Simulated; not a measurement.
# V_O in SiO₂: formation energy and charge states

An O vacancy (V_O) in SiO₂ (P3₂21), in a supercell of 72 atoms, by PBE. Zero on the horizontal axis is the valence edge.

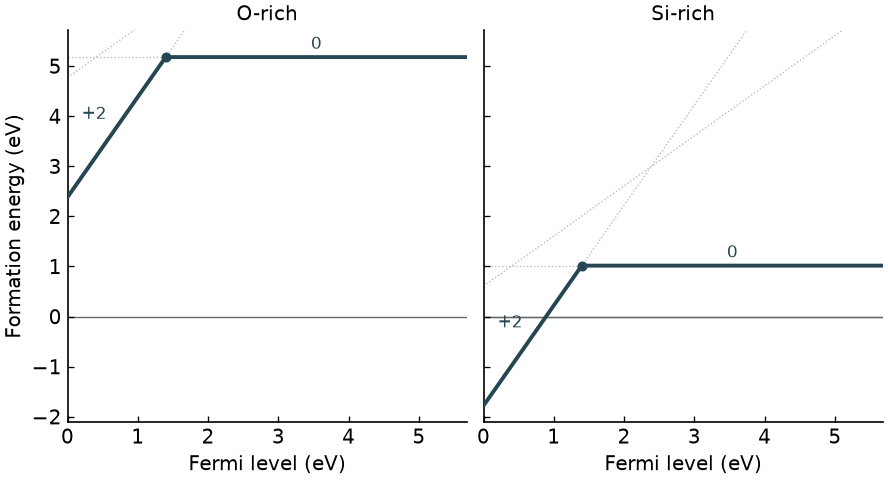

As the Fermi level rises through the gap, the lowest state goes +2 → 0. The transition level is ε(+2/0) = 1.40 eV, counted from the valence edge. +1 is never the lowest state: the defect goes from +2 straight to 0, which is called negative-U behaviour. Going from O-rich to Si-rich conditions lowers all formation energies by 4.16 eV and leaves the transition levels where they are. Dotted lines continue the other charge states. Under Si-rich conditions the energy falls below zero for some positions of the Fermi level, where the crystal would take up the defect by itself. Compounds other than the host aren't considered in these limits. Charge states from +2 to 0 were run. The corrections for finite cell size reach 0.97 eV. PBE gives a gap of 5.68 eV, probably less than the measured one, and it can misplace deep levels by an eV or more.

Values given without a source come from calculations.

Measured cost of this study's runs, whether or not they are used above, all on 4 threads of Arm Neoverse V1, shared host:

| run | level | formula | atoms | charge | k-mesh | cutoff | runs | wall time |
| --- | --- | --- | --- | --- | --- | --- | --- | --- |
| relaxation of atoms | PBE | Si24O47 | 71 | 0 | 1×1×1 | 420 eV | 1 | 46 s |
| relaxation of atoms | PBE, spin-polarised | Si24O47 | 71 | +1 | 1×1×1 | 420 eV | 1 | 1.8 min |
| relaxation of atoms | PBE | Si24O47 | 71 | +2 | 1×1×1 | 420 eV | 1 | 2 min |
| relaxation of atoms | PBE | SiO2 | 18 | 0 | 2×2×1 | 420 eV | 1 | 1.4 s |
| SCF, from a saved state | PBE | Si24O47 | 71 | 0 | 1×1×1 | 420 eV | 3 | 5.3 to 9.4 s each |
| SCF and fields at the nuclei, from a saved state | PBE, spin-polarised | Si24O47 | 71 | +1 | 1×1×1 | 420 eV | 1 | 15 s |
| SCF, from a saved state | PBE | Si24O47 | 71 | +2 | 1×1×1 | 420 eV | 1 | 5.4 s |
| SCF | PBE | SiO2 | 18 | 0 | 2×2×1 | 420 eV | 1 | 1 s |
| SCF and bands | PBE | SiO2 | 9 | 0 | 7×7×5 | 420 eV | 1 | 16 s |
| place-levels (post-processing) | PBE | Si24O47 | 71 | 0 | – | – | 1 | 0.33 s |

Each time is that of one step. Some steps read the files of earlier runs, which need not all be listed here.
